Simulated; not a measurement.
# Neighbours in HfRh₃, shell by shell

HfRh₃, cubic, space group Pm3̄m (No. 221); a = 3.895 Å. The picture shows the structure after relaxing cell and atoms with PBEsol.

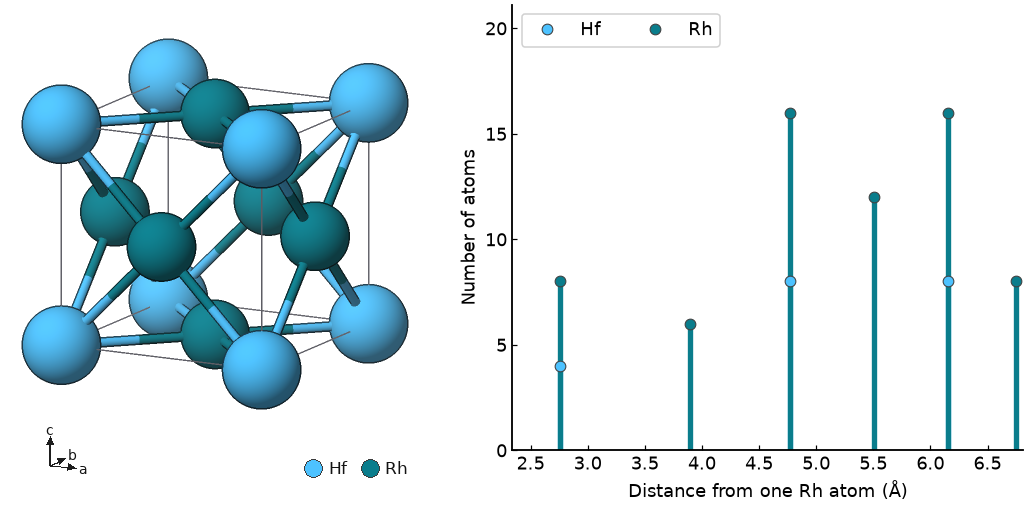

Counting outward from one Rh, the atoms come in shells: 4 Hf at 2.75 Å, 8 Rh at 2.75 Å, 6 Rh at 3.89 Å and 8 Hf at 4.77 Å. A pair distribution function has its peaks at these distances, each broadened by the atoms' motion. The nearest other Rh atoms lie 2.75 Å away, 1.00 times as far as the first shell.

| distance (Å) | element | atoms |
| --- | --- | --- |
| 2.754 | Hf | 4 |
| 2.754 | Rh | 8 |
| 3.895 | Rh | 6 |
| 4.770 | Hf | 8 |
| 4.770 | Rh | 16 |
| 5.508 | Rh | 12 |
| 6.158 | Hf | 8 |
| 6.158 | Rh | 16 |
| 6.746 | Rh | 8 |

Whether HfRh₃ takes this structure at room conditions isn't tested here.

Run time: 33 s on 1 thread of Arm Neoverse V2, shared host (cell relaxation, PBEsol, HfRh3, 4 atoms, k-mesh 10×10×10, cutoff 420 eV).
